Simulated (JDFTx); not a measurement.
## Band-structure run of PtSe2

- system: PtSe2 (3 atoms in the cell)
- method: Kohn-Sham DFT of a periodic cell, BLYP, PseudoDojo-SR-PBE-0.5-standard, no spin polarisation (JDFTx 1.7.0 (patched build))

The structure derives from an entry of the Crystallography Open Database.

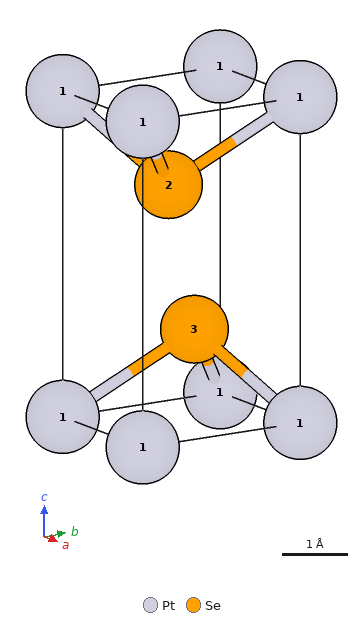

The input geometry (ball-and-stick view of the cell of the calculation, seen slightly off an axis; atoms are numbered from 1 in the order of the input). Near neighbours in the crystal (not all of them lie inside the picture): Pt has 6 Se at 2.49 Å; Se has 3 Pt at 2.49 Å.

### Input file
```
include PtSe2.lattice
coords-type Lattice
include PtSe2.ionpos

ion-species pseudo/Pt.upf
ion-species pseudo/Se.upf
elec-cutoff 43 344
elec-ex-corr gga-x-b88 gga-c-lyp
elec-smearing Fermi 0.0018374661
elec-n-bands 33
electronic-minimize nIterations 30 energyDiffThreshold 1e-06
davidson-band-ratio 1.3
forces-output-coords Cartesian
include path.kpoints
symmetries none
fix-electron-density run.$VAR

dump-name bands.$VAR
dump End Ecomponents EigStats BandEigs Kpoints Forces
```

### File PtSe2.lattice
```
lattice \
    7.0373400881    -3.5186700441     0.0000000000 \
    0.0000000000     6.0945152914     0.0000000000 \
    0.0000000000     0.0000000000     9.5657936429
```

### File PtSe2.ionpos
```
ion Pt     0.0000000000     0.0000000000     0.0000000000 1
ion Se     0.6666666667     0.3333333333     0.7500000000 1
ion Se     0.3333333333     0.6666666667     0.2500000000 1
```

### File path.kpoints
```
kpoint +0.0000000000 +0.0000000000 +0.0000000000 0.020000000000
kpoint +0.0833333333 +0.0000000000 +0.0000000000 0.020000000000
kpoint +0.1666666667 +0.0000000000 +0.0000000000 0.020000000000
kpoint +0.2500000000 +0.0000000000 +0.0000000000 0.020000000000
kpoint +0.3333333333 +0.0000000000 +0.0000000000 0.020000000000
kpoint +0.4166666667 +0.0000000000 +0.0000000000 0.020000000000
kpoint +0.5000000000 +0.0000000000 +0.0000000000 0.020000000000
kpoint +0.4444444444 +0.1111111111 +0.0000000000 0.020000000000
kpoint +0.3888888889 +0.2222222222 +0.0000000000 0.020000000000
kpoint +0.3333333333 +0.3333333333 +0.0000000000 0.020000000000
kpoint +0.2857142857 +0.2857142857 +0.0000000000 0.020000000000
kpoint +0.2380952381 +0.2380952381 +0.0000000000 0.020000000000
kpoint +0.1904761905 +0.1904761905 +0.0000000000 0.020000000000
kpoint +0.1428571429 +0.1428571429 +0.0000000000 0.020000000000
kpoint +0.0952380952 +0.0952380952 +0.0000000000 0.020000000000
kpoint +0.0476190476 +0.0476190476 +0.0000000000 0.020000000000
kpoint +0.0000000000 +0.0000000000 +0.0000000000 0.020000000000
kpoint +0.0000000000 +0.0000000000 +0.1250000000 0.020000000000
kpoint +0.0000000000 +0.0000000000 +0.2500000000 0.020000000000
kpoint +0.0000000000 +0.0000000000 +0.3750000000 0.020000000000
kpoint +0.0000000000 +0.0000000000 +0.5000000000 0.020000000000
kpoint +0.0833333333 +0.0000000000 +0.5000000000 0.020000000000
kpoint +0.1666666667 +0.0000000000 +0.5000000000 0.020000000000
kpoint +0.2500000000 +0.0000000000 +0.5000000000 0.020000000000
kpoint +0.3333333333 +0.0000000000 +0.5000000000 0.020000000000
kpoint +0.4166666667 +0.0000000000 +0.5000000000 0.020000000000
kpoint +0.5000000000 +0.0000000000 +0.5000000000 0.020000000000
kpoint +0.4583333333 +0.0833333333 +0.5000000000 0.020000000000
kpoint +0.4166666667 +0.1666666667 +0.5000000000 0.020000000000
kpoint +0.3750000000 +0.2500000000 +0.5000000000 0.020000000000
kpoint +0.3333333333 +0.3333333333 +0.5000000000 0.020000000000
kpoint +0.2962962963 +0.2962962963 +0.5000000000 0.020000000000
kpoint +0.2592592593 +0.2592592593 +0.5000000000 0.020000000000
kpoint +0.2222222222 +0.2222222222 +0.5000000000 0.020000000000
kpoint +0.1851851852 +0.1851851852 +0.5000000000 0.020000000000
kpoint +0.1481481481 +0.1481481481 +0.5000000000 0.020000000000
kpoint +0.1111111111 +0.1111111111 +0.5000000000 0.020000000000
kpoint +0.0740740741 +0.0740740741 +0.5000000000 0.020000000000
kpoint +0.0370370370 +0.0370370370 +0.5000000000 0.020000000000
kpoint +0.0000000000 +0.0000000000 +0.5000000000 0.020000000000
kpoint +0.5000000000 +0.0000000000 +0.5000000000 0.020000000000
kpoint +0.5000000000 +0.0000000000 +0.3750000000 0.020000000000
kpoint +0.5000000000 +0.0000000000 +0.2500000000 0.020000000000
kpoint +0.5000000000 +0.0000000000 +0.1250000000 0.020000000000
kpoint +0.5000000000 +0.0000000000 +0.0000000000 0.020000000000
kpoint +0.3333333333 +0.3333333333 +0.0000000000 0.020000000000
kpoint +0.3333333333 +0.3333333333 +0.1250000000 0.020000000000
kpoint +0.3333333333 +0.3333333333 +0.2500000000 0.020000000000
kpoint +0.3333333333 +0.3333333333 +0.3750000000 0.020000000000
kpoint +0.3333333333 +0.3333333333 +0.5000000000 0.020000000000
```

Run on 1 thread of Arm Neoverse V1, 24 GiB of memory available, shared host.

Command:
```bash
jdftx -c 1 -i bands.in -o bands.out
```

### Output
```
*************** JDFTx 1.7.0 (patched build) ***************

Input parsed successfully to the following command list (including defaults):
[... the input with its defaults ...]

---------- Initializing the Grid ----------
R =
[      7.03734     -3.51867            0  ]
[            0      6.09452            0  ]
[            0            0      9.56579  ]
unit cell volume = 410.269
G =
[   0.892835   0.515479         -0  ]
[          0    1.03096          0  ]
[          0         -0   0.656839  ]
Minimum fftbox size, Smin = [  60  60  80  ]
Chosen fftbox size, S = [  60  60  80  ]

---------- Initializing tighter grid for wavefunction operations ----------
R =
[      7.03734     -3.51867            0  ]
[            0      6.09452            0  ]
[            0            0      9.56579  ]
unit cell volume = 410.269
G =
[   0.892835   0.515479         -0  ]
[          0    1.03096          0  ]
[          0         -0   0.656839  ]
Minimum fftbox size, Smin = [  44  44  60  ]
Chosen fftbox size, S = [  48  48  60  ]

---------- Exchange Correlation functional ----------
Initialized LibXC exchange functional 'Becke 88'
Initialized LibXC correlation functional 'Lee, Yang & Parr'

---------- Setting up pseudopotentials ----------
Width of ionic core gaussian charges (only for fluid interactions / plotting) set to 0

Reading pseudopotential file 'pseudo/Pt.upf':
  'Pt' pseudopotential, 'PBE' functional
  Generated using ONCVPSP code by D. R. Hamann
  18 valence electrons, 4 orbitals, 8 projectors, 1001 radial grid points, with lMax = 3
    5S    l: 0   occupation:  2.0   eigenvalue: -3.741794
    5P    l: 1   occupation:  6.0   eigenvalue: -2.058655
    5D    l: 2   occupation:  9.0   eigenvalue: -0.225689
    6S    l: 0   occupation:  1.0   eigenvalue: -0.207978
  Core radius for overlap checks: 1.88 bohrs.

Reading pseudopotential file 'pseudo/Se.upf':
  'Se' pseudopotential, 'PBE' functional
  Generated using ONCVPSP code by D. R. Hamann
  16 valence electrons, 3 orbitals, 6 projectors, 1001 radial grid points, with lMax = 2
    3D    l: 2   occupation: 10.0   eigenvalue: -1.952304
    4S    l: 0   occupation:  2.0   eigenvalue: -0.635300
    4P    l: 1   occupation:  4.0   eigenvalue: -0.239292
  Core radius for overlap checks: 1.83 bohrs.

Initialized 2 species with 3 total atoms.

Folded 50 k-points by 1x1x1 to 50 k-points.

---------- Setting up k-points, bands, fillings ----------
No reducable k-points.
Computing the number of bands and number of electrons
Calculating initial fillings.
nElectrons:  50.000000   nBands: 33   nStates: 50

----- Setting up reduced wavefunction bases (one per k-point) -----
average nbasis = 5522.600 , ideal nbasis = 5525.421

---------- Setting up ewald sum ----------
Optimum gaussian width for ewald sums = 2.468384 bohr.
Real space sum over 1089 unit cells with max indices [  5  5  4  ]
Reciprocal space sum over 2535 terms with max indices [  6  6  7  ]

---------- Allocating electronic variables ----------
Reading n from file 'run.n' ... done
Initializing wave functions:  linear combination of atomic orbitals
Note: number of bands (33) exceeds available atomic orbitals (28)

----------- Band structure minimization -------------
Minimization will be done independently for each quantum number.

---- Minimization of quantum number:     0  [ +0.0000000 +0.0000000 +0.0000000 ]  0.040000000 ----
BandDavidson: Iter:   0  Eband: -0.360151819584310
BandDavidson: Iter:   1  Eband: -0.408119986196967  dEband: -4.796817e-02
BandDavidson: Iter:   2  Eband: -0.417514559908185  dEband: -9.394574e-03
BandDavidson: Iter:   3  Eband: -0.419757578474714  dEband: -2.243019e-03
[... 758 lines of inner loops ...]
BandDavidson: Iter:  10  Eband: -0.426350814820011  dEband: -1.219269e-06
BandDavidson: Iter:  11  Eband: -0.426351336840351  dEband: -5.220203e-07
BandDavidson: Converged (dEband<1.000000e-06)
	FillingsUpdate:  mu: +0.524091128  nElectrons: 50.000000
WARNING: these k-points are no uniform mesh, so that mu and the fillings of partly filled bands are only those of these points: take mu from the calculation that made the density or potential.

Dumping 'bands.eigStats' ...
	eMin: -3.139909 at state 19 ( [ +0.000000 +0.000000 +0.375000 ] spin 0 )
	HOMO: +0.523798 at state 35 ( [ +0.148148 +0.148148 +0.500000 ] spin 0 )
	mu  : +0.524091
	LUMO: +0.525189 at state 10 ( [ +0.285714 +0.285714 +0.000000 ] spin 0 )
	eMax: +0.983046 at state 16 ( [ +0.000000 +0.000000 +0.000000 ] spin 0 )
	HOMO-LUMO gap: +0.001392
	Optical gap  : +0.034349 at state 36 ( [ +0.111111 +0.111111 +0.500000 ] spin 0 )
Done!
```

### Key numbers

```json
{"quantity": "outcome", "value": "converged"}
{"quantity": "space group (tolerance 0.01 Å)", "value": "P-3m1 (164)"}
{"quantity": "electrons treated", "value": "50"}
{"quantity": "Fermi energy of the self-consistent step", "value": "14.376 eV"}
{"quantity": "gap on the band path", "value": "0.00 eV"}
{"quantity": "wall time", "value": "2.1 min"}
{"quantity": "peak memory", "value": "0.22 GiB"}
```

### Remarks

Points of doubt noted for this run: coarse mesh. Spin–orbit coupling is left out, which matters for Pt.
